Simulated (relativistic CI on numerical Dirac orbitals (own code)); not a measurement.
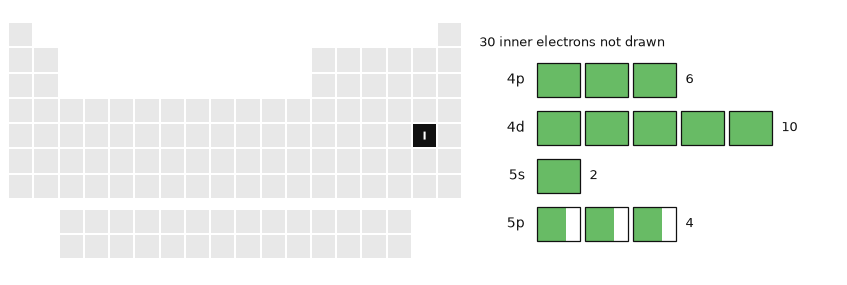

Figure 1. Left, the place of iodine in the periodic table; right, the outer shells of the leading configuration of the lowest level: a box for each of the 2l + 1 orbitals, shaded by the share of the shell that is filled, with the electron count at the right.

Relativistic CI calculation for I⁺

I⁺. Computed at this level: Dirac-Coulomb-Breit CI, KLI orbitals optimised for each configuration, model QED (radiative potential, 1s self-energy scaled to tabulated hydrogen-like ionisation energies), valence Slater integrals scaled by 0.75, configuration energies shifted to the measured levels that pair with them (semi-empirical) (relativistic CI on numerical Dirac orbitals, in-house).

Input file:
```
atom I  Z=53  charge=1  electrons=52
nucleus A=127  rms_radius_fm=4.7500
hamiltonian dirac-coulomb  breit=on  qed=on  c_scale=1
orbitals kli  potential=per-configuration
slater_scale 0.75
correlation fit
mixing on
configurations
  [Kr] 4d10 5s2 5p4
  [Kr] 4d10 5s2 5p3 6s
  [Kr] 4d10 5s 5p5
  [Kr] 4d10 5s2 5p3 5d
  [Kr] 4d10 5s2 5p3 6p
  [Kr] 4d10 5s2 5p2 5d2
  [Kr] 4d10 5p6
  [Kr] 4d10 5s 5p4 5d
  [Kr] 4d10 5s2 5p3 7s
  [Kr] 4d10 5s2 5p3 6d
  [Kr] 4d10 4f 5s2 5p3
  [Kr] 4d10 5s2 5p3 7p
  [Kr] 4d10 5s2 5p3 7d
  [Kr] 4d10 5s2 5p3 5f
  [Kr] 4d10 5s2 5p3 5g
  [Kr] 4d10 5s2 5p3 6f
  [Kr] 4d10 5s2 5p3 7f
end
```

Launched within a batch (the task file carries these settings):
```bash
python <driver script> task.json out
```

The program writes its results to a structured record and prints no log; tables and figures of this report are taken from that record.

The lowest 30 levels:

```csv
Configuration,Level,E (cm⁻¹),LS purity (%),Landé g,Lifetime (s; – stable or not computed)
5s² 5p⁴,³P₂,0,88,1.450,–
5s² 5p⁴,³P₀,"5,869",79,–,6.1×10¹
5s² 5p⁴,³P₁,"7,020",98,1.501,1.4×10⁻¹
5s² 5p⁴,¹D₂,"13,440",88,1.051,1.1×10⁻¹
5s² 5p⁴,¹S₀,"26,400",78,–,1.3×10⁻²
5s² 5p³ 6s,⁵S°₂,"80,840",65,1.817,1.5×10⁻⁸
5s 5p⁵,"J = 2 (odd, mixed)","82,070",41,1.620,4.3×10⁻⁸
5s² 5p³ 6s,"J = 1 (odd, mixed)","84,040",31,1.555,1.3×10⁻⁹
5s² 5p³ 6s,"J = 1 (odd, mixed)","84,830",47,1.702,1.1×10⁻⁹
5s² 5p³ 5d,⁵D°₀,"85,380",84,–,1.4×10⁻⁷
5s² 5p³ 5d,⁵D°₃,"85,650",86,1.463,2.7×10⁻⁸
5s² 5p³ 5d,⁵D°₄,"85,800",90,1.475,–
5s² 5p³ 5d,⁵D°₂,"86,210",78,1.440,3.9×10⁻⁸
5s² 5p³ 5d,"J = 1 (odd, mixed)","87,860",43,1.490,8.4×10⁻⁹
5s 5p⁵,³P°₀,"90,330",55,–,–
5s² 5p³ 5d,³D°₂,"90,620",57,1.113,9.5×10⁻⁹
5s² 5p³ 5d,"J = 1 (odd, mixed)","92,220",44,0.711,4.1×10⁻⁹
5s² 5p³ 5d,³D°₃,"93,250",74,1.303,8.2×10⁻⁹
5s² 5p³ 6s,[5p₁/₂ (5p₃/₂)² 6s] J = 2,"93,630",54,1.228,1.2×10⁻⁹
5s² 5p³ 5d,"J = 1 (odd, mixed)","94,960",54,0.635,1.1×10⁻⁹
5s² 5p³ 5d,"J = 1 (odd, mixed)","95,870",54,1.010,5.8×10⁻⁹
5s² 5p³ 6s,³D°₃,"96,720",92,1.325,1.2×10⁻⁹
5s² 5p³ 5d,[5p₁/₂ (5p₃/₂)² 5d₃/₂] J = 2,"97,360",55,0.884,3.7×10⁻⁹
5s² 5p³ 6s,[5p₁/₂ (5p₃/₂)² 6s] J = 2,"97,800",57,0.983,1.2×10⁻⁹
5s² 5p³ 5d,³F°₃,"98,360",81,1.104,4.1×10⁻⁹
5s² 5p³ 5d,¹S°₀,"98,610",84,–,2.3×10⁻⁷
5s² 5p³ 6p,⁵P₁,"99,270",83,2.323,7.2×10⁻⁹
5s² 5p³ 5d,[5p₁/₂ (5p₃/₂)² 5d₅/₂] J = 4,"99,390",44,1.136,1.3×10⁻¹
5s² 5p³ 6p,⁵P₂,"99,400",77,1.728,7.1×10⁻⁹
5s² 5p³ 5d,³G°₃,"99,960",71,0.866,5.9×10⁻⁹
```

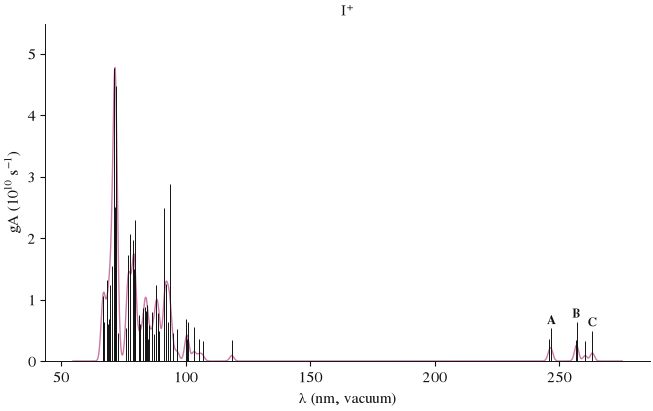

Figure 2. The stronger electric dipole lines (weighted rates gA) for I⁺. The envelope is a Gaussian of full width 2 nm, scaled to the tallest stick. A: 5s² 5p³ 4f ⁵F₅ → 5s² 5p³ 5d ⁵D°₄, 246.7 nm, gA = 5.3×10⁹ s⁻¹; B: 5s² 5p³ 4f ³H₆ → 5s² 5p³ 5d ³G°₅, 256.9 nm, gA = 6.4×10⁹ s⁻¹; C: 5s² 5p³ 4f [5p₁/₂ (5p₃/₂)² 4f₅/₂] J = 5 → 5s² 5p³ 5d [5p₁/₂ (5p₃/₂)² 5d₃/₂] J = 4, 263.2 nm, gA = 5.0×10⁹ s⁻¹. The strongest lettered line, B, lies in the ultraviolet region.

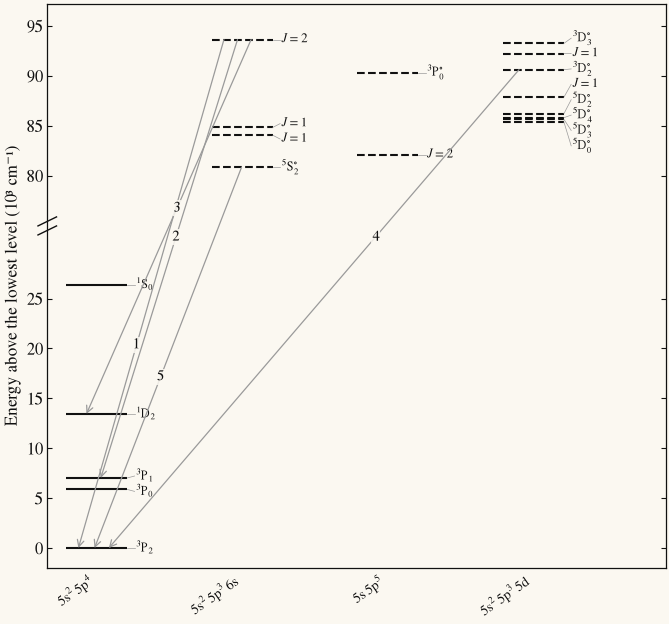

Figure 3. Levels of I⁺ (iodine, Z = 53) with 5 numbered transitions. Rates are at computed energies, in the length gauge.

```tsv
No.	Upper	Lower	Type	λ (vacuum)	A (s⁻¹)
1	5s² 5p³ 6s [5p₁/₂ (5p₃/₂)² 6s] J = 2	5s² 5p⁴ ³P₂	E1	106.8 nm	6.6×10⁸
2	5s² 5p³ 6s [5p₁/₂ (5p₃/₂)² 6s] J = 2	5s² 5p⁴ ³P₁	E1	115.5 nm	8.2×10⁷
3	5s² 5p³ 6s [5p₁/₂ (5p₃/₂)² 6s] J = 2	5s² 5p⁴ ¹D₂	E1	124.7 nm	8.8×10⁷
4	5s² 5p³ 5d ³D°₂	5s² 5p⁴ ³P₂	E1	110.4 nm	7.8×10⁷
5	5s² 5p³ 6s ⁵S°₂	5s² 5p⁴ ³P₂	E1	123.7 nm	6.6×10⁷
```

Line 1 has the largest rate; it falls in the extreme ultraviolet region.

Summary:

- outcome: converged
- lowest level: 5s² 5p⁴ ³P₂
- first excited level: 5s² 5p⁴ ³P₀, 5,869 cm⁻¹
- levels computed: 567
- SCF iterations: 180
- hardware: 1 CPU thread, shared host
- wall time: 6.3 s

Remarks:

Limits: shifts are fitted to measured levels, configurations with none paired borrow a shift and can be misplaced by tens of thousands of cm⁻¹; rates and lifetimes follow the computed energies and can be off by orders of magnitude; one shift a configuration: terms inside it, and wavelengths, can be off by thousands of cm⁻¹; the fine structure of a weakly bound d or f electron outside closed shells is too small or inverted; only a limited list of configurations is included, so lower levels can be missing; only lines among the lowest 297 of 567 levels are drawn, so those from 5s² 5p³ 6f are incomplete.
